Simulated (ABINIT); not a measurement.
# Electron bands of KMgH₃

KMgH₃, cubic, space group Pm3̄m (No. 221); a = 4.025 Å. These bands were computed with LDA in ABINIT (a plane-wave cutoff of 1034 eV). Dots are the computed points. Zero is the top of the valence band.

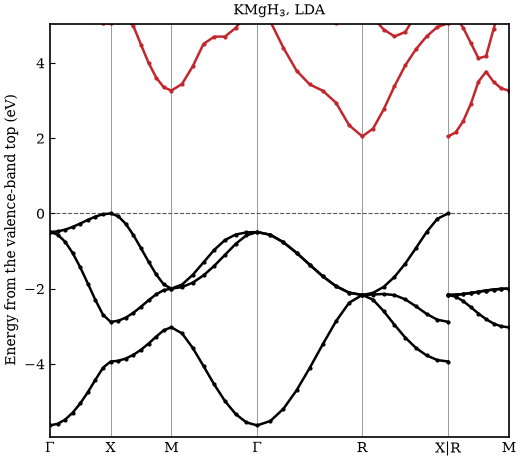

## Questions

1. Where on the path is the highest filled state?
2. Where does the lowest empty state lie?
3. Is the gap on this path direct, and how large is it?

## Answers

1. At X.
2. At R.
3. Indirect, 2.05 eV; the smallest vertical gap is 4.22 eV.

Gaps from LDA tend to fall short of measured ones, often by a third or more.

Wall times in the study that this comes from, which may hold more runs than are used here (ABINIT, LDA, KMgH3, 5 atoms, cutoff 38 Ha), all on 1 thread of Arm Neoverse V2, shared host:

| run | k-mesh | wall time |
| --- | --- | --- |
| SCF | 6×6×6 | 42 s |
| bands | – | 80 s |

Each time is that of one step. Some steps read the files of earlier runs, which need not all be listed here.
